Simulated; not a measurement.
# Run report: Cr⁺, atomic calculation

Cr⁺ (Z = 24, 23 electrons) in the configuration [Ar] 3d5. Computed at this level: scalar-relativistic Kohn-Sham, PBE, spin-unpolarised, spherical densities, point nucleus (the in-house radial solver).

Input:
```
Z 24
configuration [Ar] 3d5
relativity scalar-relativistic
functional pbe,pbe
spin unpolarised
nucleus point
c 137.035999084
```

Energies in input and log are in hartree, lengths in bohr.

The program's output:
```
1s      1   2.0000        -216.38042173
2s      1   2.0000         -24.76630098
2p      1   6.0000         -20.85527364
3s      1   2.0000          -2.97610297
3p      1   6.0000          -1.92842173
3d      1   5.0000          -0.36288425
Etot -1050.2743461784512
Ekin 1060.9170034687606
Encl -2500.5892130267575
Eh 437.88804794043415
Exc -48.490184560888466
err 3.0524964376131645e-10
it 16
```

Orbitals:

```csv
orbital,occupation,energy (eV),⟨r⟩ (bohr),outer maximum (bohr)
1s,2,−5888.0,0.06355,0.0416
2s,2,−673.925,0.2931,0.243
2p,6,−567.501,0.2598,0.198
3s,2,−80.984,0.9033,0.777
3p,6,−52.475,0.9680,0.799
3d,5,−9.875,1.416,0.842
```

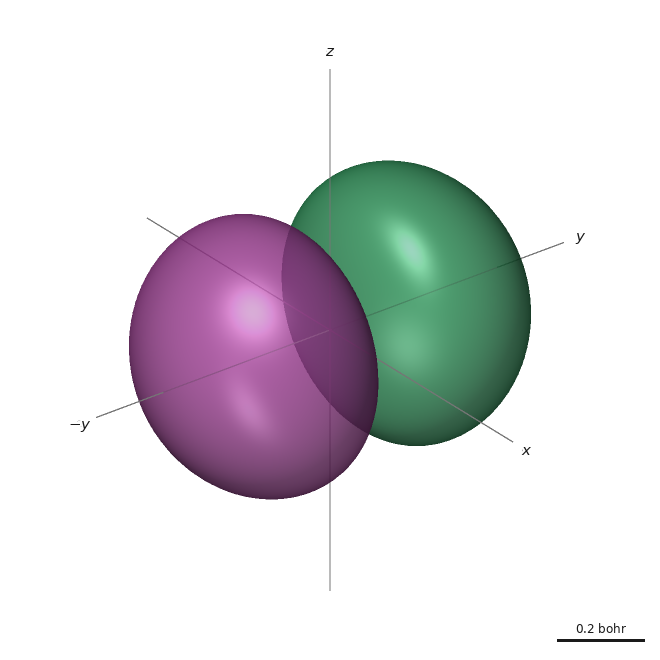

One occupied orbital is shown. The surface of constant |ψ| that holds about 90 % of the electron is drawn, green where ψ is positive and pink where it is negative. The radial function comes from the spherical calculation and is multiplied by a real spherical harmonic; the overall sign is chosen so that the largest lobe of P(r) is positive; at the scalar-relativistic level it is the large component. It is 2p(y). It has the nodal plane xz and no radial node. The maximum of P² lies at 0.198 bohr, ⟨r⟩ = 0.260 bohr, 90 % of the charge lies within 0.426 bohr, and the eigenvalue is −567.5 eV, with 6 electrons in the shell.

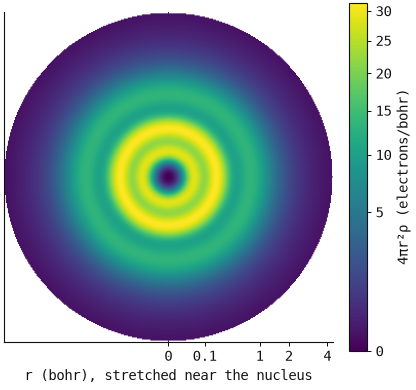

The radial density 4πr²ρ as a disc about the nucleus, with the radius drawn as r to the power 0.4. There are 3 maxima, at r = 0.0438, 0.205 and 0.781 bohr, parted by minima at 0.0984 and 0.499 bohr, inside which lie 2.1 and 10.6 electrons.

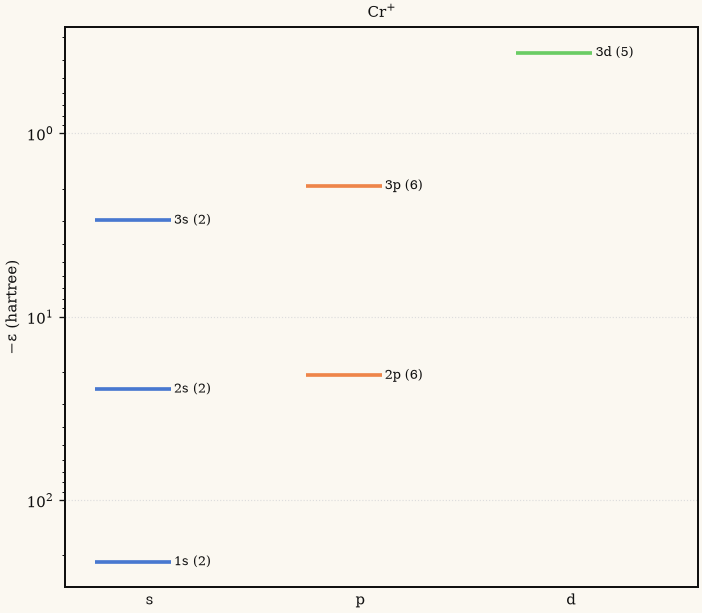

All occupied levels, on a logarithmic scale of binding energy, are drawn by angular momentum (occupations in brackets). The highest occupied level is 3d at −0.363 hartree. The highest 4 occupied levels, from the top down, are 3d (−0.363 hartree), 3p (−1.93 hartree), 3s (−2.98 hartree), 2p (−20.86 hartree). The measured ionisation energy (NIST) is 16.5 eV; minus the highest level, 9.87 eV, lies 40 % below it, as is usual for a semilocal functional, whose potential decays too fast.

Summary:

| quantity | value |
| --- | --- |
| outcome | converged |
| total energy | −1050.2743 hartree |
| kinetic energy | 1060.9170 hartree |
| electron–nucleus energy | −2500.5892 hartree |
| Hartree energy | 437.888048 hartree |
| exchange–correlation energy | −48.490185 hartree |
| radius at density 0.001 e/bohr³ | 3.63 bohr |
| SCF iterations | 16 |
| hardware | 1 CPU thread, shared host |

Timing: the run behind this took 0.12 s on one thread (processor not recorded).
